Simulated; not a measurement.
**LiB2C2: a listed cell, distorted in several ways**

How do energy, forces, pressure and gap of LiB2C2 change under moves of single atoms, further strains and shifts, distortions that keep the symmetry, other functionals? Each case is one self-consistent run.

Method: DFT PBE, scalar-relativistic, plane waves, PAW.

1 further run of the same task is left out (it didn't finish).

### Step 1. The structure to begin with

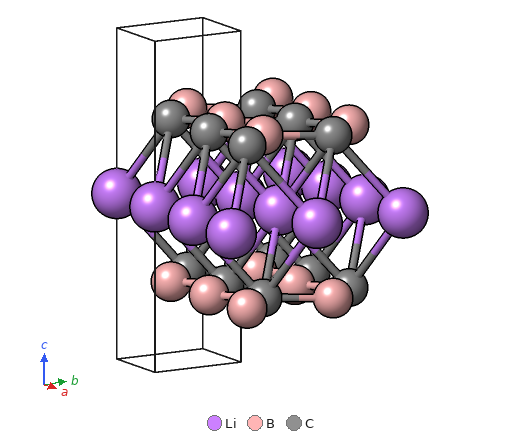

Start, viewed slightly off an axis; lithium purple, boron pink, carbon grey. 3×2×1 cells are drawn. Atoms on the faces are drawn again on the opposite ones.

Coordinates:

```xyz
5
Lattice="2.7146 0.0000 0.0000 -1.3573 2.3510 0.0000 0.0000 0.0000 7.1181" Properties=species:S:1:pos:R:3 pbc="T T T"
Li    0.0000    0.0000    3.5590
B     0.0000    1.5673    5.3372
B     1.3573    0.7837    1.7808
C     0.0000    1.5673    1.8380
C     1.3573    0.7837    5.2800
```

The structure comes from the Materials Project (structure only).

### Step 2. Another functional, on a distorted cell: PBEsol

The change: strain xx, yy, zz, yz, xz, xy = +2.5, +2.5, +2.5, +0.0, +0.0, +0.0 %.

Contents of input.yaml:

```yaml
crystal:
  lattice:
    - [2.7827818608, 0.0, 0.0]
    - [-1.3913909303, 2.4099597846, 0.0]
    - [0.0, 0.0, 7.2967161303]
  atoms:
    - { symbol: Li, position: [0.0, 0.0, 0.5] }
    - { symbol: B, position: [0.33333333, 0.66666667, 0.749813] }
    - { symbol: B, position: [0.66666667, 0.33333333, 0.250187] }
    - { symbol: C, position: [0.33333333, 0.66666667, 0.258219] }
    - { symbol: C, position: [0.66666667, 0.33333333, 0.741781] }
basis:
  ecutwfc: 420
kpoints:
  mp_grid: { grid: [15, 15, 6] }
hamiltonian:
  xc: pbesol
scf:
  occupations: { method: gaussian, width: 0.1 }
output:
  forces: true
  stress: true
  eigenvalues: true
```

Run with:

```bash
$ dft run input.yaml --threads 1 --pin off --max-ram 1331MiB --backend cpu --events-out ev --progress --plain --runs-dir out
```

Log (excerpt; [...] marks lines left out):

```text
Warning: RAYON_NUM_THREADS=1 ignored (pool sized by the plan → 1); use --threads N
[...]
Pseudopotentials: kind: paw
Pseudopotential: Li, paw, valence charge 3, recommended cutoff 420 eV (normal), Li.paw
Pseudopotential: B, paw, valence charge 3, recommended cutoff 420 eV (normal), B.paw
Pseudopotential: C, paw, valence charge 4, recommended cutoff 420 eV (normal), C.paw
Functional definition: PBEsol
[...]
Crystal: 5 atoms, lattice volume = 48.935 Å³
Basis set: ecut = 420 eV, 985 PW (Γ), exchange–correlation on 40×40×100 points (8 copies of the dense FFT grid, shifted against one another)
Bands: 14, of which v1, the nominal top of the filled ones, is band 9 counted from 1 (8 counted from 0)
Symmetry: 12 space group operations
Space group: P-3m1 (ITA 164), of the structure as read, at distance tolerance 3.7e-5 Å
k-points: 146 of 1350
[...]
SCF iter   1: F=—  HF=-1001.440817 eV  |F-HF|=—  |Δ(HF+E_count)|=         —  Δρ=1.16e-2  dr2=4.33e-2  ethr=1.77e-3  ⟨swp⟩=5.5  Hψ=11921  notcnv=0
[...]
SCF iter   6: F=-1001.427963 eV  HF=-1001.427963 eV  |F-HF|=1.90e-8  |Δ(HF+E_count)|=   3.30e-7  Δρ=1.11e-5  dr2=3.82e-8  ethr=5.88e-10  ⟨swp⟩=8.9  Hψ=10073  notcnv=0
[...]
SCF converged after 6 iterations
Free energy (F): -1001.427963 eV
[...]
E sigma→0 (E₀):  -1001.424008 eV
Entropy (-TS):   -0.007909 eV (-1.582 meV/atom)
Fermi energy:    4.088108 eV
[...]
--- Forces (eV/Å), atoms counted from 1 ---
  atom   1  Li     0.00000000     0.00000000     0.00000000
  atom   2  B      0.00000000    -0.00000000    -0.18615060
  atom   3  B     -0.00000000     0.00000000     0.18615060
  atom   4  C      0.00000000    -0.00000000     0.03928778
  atom   5  C     -0.00000000     0.00000000    -0.03928778
[...]
--- Stress (GPa, compression-positive) ---
      -18.127790      -0.000000       0.000000
       -0.000000     -18.127790       0.000000
        0.000000       0.000000      -3.789554
  P = ⅓ Tr σ = -13.3484 GPa (-133.484 kbar)
--- Band table (eV; the first three rows and the last of 146) ---
  k-point 0: bands = ["-40.1382", "-9.3443", "-9.0920", "-0.8236", "1.0142", "4.5416", "4.5416", "4.6043", "4.6043", "8.8123", "13.4124", "13.4124", "13.8011", "13.8011"]
[...]
```

Run time: 9.6 s. Hardware: 1 thread of an x86-64 CPU, shared host; peak memory 0.39 GiB.

### Step 3. A change within the space group

The change: strain xx, yy, zz, yz, xz, xy = -5.1, -5.1, +3.9, +0.0, +0.0, +0.0 %; atoms moved by 0.06 Å root mean square, at most 0.09 Å.

Contents of input.yaml:

```yaml
crystal:
  lattice:
    - [2.5763331626, 0.0, 0.0]
    - [-1.2881665812, 2.2311699674, 0.0]
    - [0.0, 0.0, 7.3960129696]
  atoms:
    - { symbol: Li, position: [0.0, 0.0, 0.5] }
    - { symbol: B, position: [0.33333333, 0.66666667, 0.7465605804] }
    - { symbol: B, position: [0.66666667, 0.33333333, 0.2534394196] }
    - { symbol: C, position: [0.33333333, 0.66666667, 0.2711439102] }
    - { symbol: C, position: [0.66666667, 0.33333333, 0.7288560898] }
basis:
  ecutwfc: 420
kpoints:
  mp_grid: { grid: [15, 15, 6] }
hamiltonian:
  xc: pbe
scf:
  occupations: { method: gaussian, width: 0.1 }
output:
  forces: true
  stress: true
  eigenvalues: true
  write_density: true
  write_potential: true
  elf: true
  volumetric_format: npy
```

Run with:

```bash
$ dft run input.yaml --threads 1 --pin off --max-ram 1331MiB --backend cpu --events-out ev --progress --plain --runs-dir out
```

Log (excerpt; [...] marks lines left out):

```text
Warning: RAYON_NUM_THREADS=1 ignored (pool sized by the plan → 1); use --threads N
[...]
[... 4 set-up lines as earlier in the session ...]
Functional definition: PBE
[...]
Crystal: 5 atoms, lattice volume = 42.514 Å³
Basis set: ecut = 420 eV, 847 PW (Γ), exchange–correlation on 36×36×100 points (8 copies of the dense FFT grid, shifted against one another)
Bands: 14, of which v1, the nominal top of the filled ones, is band 9 counted from 1 (8 counted from 0)
[... 1 set-up line as earlier in the session ...]
Space group: P-3m1 (ITA 164), of the structure as read, at distance tolerance 3.5e-5 Å
k-points: 146 of 1350
[...]
SCF converged after 6 iterations
Free energy (F): -1017.850585 eV
[...]
E sigma→0 (E₀):  -1017.849102 eV
Entropy (-TS):   -0.002965 eV (-0.593 meV/atom)
Fermi energy:    5.363741 eV
[...]
--- Forces (eV/Å), atoms counted from 1 ---
  atom   1  Li     0.00000000     0.00000000     0.00000000
  atom   2  B     -0.00000000     0.00000000    -0.58375055
  atom   3  B      0.00000000    -0.00000000     0.58375055
  atom   4  C      0.00000000     0.00000000    -0.61673690
  atom   5  C     -0.00000000     0.00000000     0.61673690
[...]
--- Stress (GPa, compression-positive) ---
       40.749901      -0.000000       0.000000
       -0.000000      40.749901       0.000000
        0.000000       0.000000       0.209002
  P = ⅓ Tr σ = 27.2363 GPa (272.363 kbar)
--- Band table (eV; the first three rows and the last of 146) ---
  k-point 0: bands = ["-39.5806", "-9.3309", "-9.1662", "-0.3948", "1.0519", "6.2316", "6.2316", "6.2773", "6.2773", "9.7967", "15.5382", "16.3253", "16.3253", "16.6645"]
[...]
```

Run time: 11 s. Hardware: 1 thread of an x86-64 CPU, shared host; peak memory 0.37 GiB.

### Step 4. A run with other settings

Changes to input.yaml since step 3:

```diff
@@ -14,3 +14,3 @@
 kpoints:
-  mp_grid: { grid: [15, 15, 6] }
+  mp_grid: { grid: [15, 14, 7] }
 hamiltonian:
@@ -19,9 +19,6 @@
   occupations: { method: gaussian, width: 0.1 }
+  max_iter: 60
 output:
   forces: true
+  eigenvalues: true
   stress: true
-  eigenvalues: true
-  write_density: true
-  write_potential: true
-  elf: true
-  volumetric_format: npy
```

Run with:

```bash
$ dft run input.yaml --threads 1 --pin off --max-ram 1331MiB --backend cpu --events-out ev --progress --plain --runs-dir out
```

Log (excerpt; [...] marks lines left out):

```text
Warning: crystal.symmetry: narrowed to the stabiliser of the k-point mesh — unitary ops 12 → 2; excluded 10 operations that carry a point of the 15×14×7 mesh (shift [0, 0, 0]) off the mesh (the run samples exactly the mesh kpoints.mp_grid names, as under crystal.symmetry.detect: false, [...]
Warning: RAYON_NUM_THREADS=1 ignored (pool sized by the plan → 1); use --threads N
[...]
[... 5 set-up lines as earlier in the session ...]
[...]
Crystal: 5 atoms, lattice volume = 42.514 Å³
Basis set: ecut = 420 eV, 847 PW (Γ), exchange–correlation on 36×36×100 points (8 copies of the dense FFT grid, shifted against one another)
Bands: 14, of which v1, the nominal top of the filled ones, is band 9 counted from 1 (8 counted from 0)
Symmetry: 2 space group operations
k-points: 736 of 1470
[...]
SCF iter   6: F=-1017.846608 eV  HF=-1017.846608 eV  |F-HF|=5.05e-10  |Δ(HF+E_count)|=   1.27e-7  Δρ=1.86e-6  dr2=1.13e-9  ethr=4.75e-10  ⟨swp⟩=7.4  Hψ=52676  notcnv=0
[...]
SCF converged after 6 iterations
Free energy (F): -1017.846608 eV
[...]
E sigma→0 (E₀):  -1017.844063 eV
Entropy (-TS):   -0.005089 eV (-1.018 meV/atom)
Fermi energy:    5.350836 eV
[...]
--- Forces (eV/Å), atoms counted from 1 ---
  atom   1  Li     0.00000000     0.00000000     0.00000000
  atom   2  B      0.01017191    -0.01734852    -0.55093164
  atom   3  B     -0.01017191     0.01734852     0.55093164
  atom   4  C      0.01505656    -0.01481496    -0.60458847
  atom   5  C     -0.01505656     0.01481496     0.60458847
[...]
--- Stress (GPa, compression-positive) ---
       40.326331       0.182124      -0.061276
        0.182124      40.658191      -0.057661
       -0.061277      -0.057663       0.322543
  P = ⅓ Tr σ = 27.1024 GPa (271.024 kbar)
--- Band table (eV; the first three rows and the last of 736) ---
  k-point 0: bands = ["-39.5806", "-9.3414", "-9.1772", "-0.3968", "1.0478", "6.2168", "6.2180", "6.2623", "6.2636", "9.8000", "15.5393", "16.3119", "16.3127", "16.6502"]
[...]
```

Run time: 43 s. Hardware: 1 thread of an x86-64 CPU, shared host; peak memory 0.65 GiB.

### Step 5. Checking the result

This run ends as converged, with warnings (symmetry narrowed by mesh). Its log warns: «crystal.symmetry: narrowed to the stabiliser of the k-point mesh — unitary ops 12 → 2; excluded 10 operations that carry a point of the 15×14×7 mesh (shift [0, 0 ...»

In the input, kpoints.mp_grid.grid is [15, 14, 7]. Unequal divisions along equivalent axes break the crystal's symmetry in the sampling.

To undo it: set kpoints.mp_grid.grid to [15, 15, 6].

```tsv
run	ending	energy change	pressure (GPa)	gap (eV)	force (eV/Å)	cycles	time
step 3	converged	0	27.2	0.00	0.62	6	11 s
altered	converged	+0.8 meV/atom	27.1	0.00	0.60	6	43 s
```

Changing the k-point mesh moves the energy by +0.8 meV/atom. Sampling errors of the energy have no fixed sign.

[end of part 1 of 2]
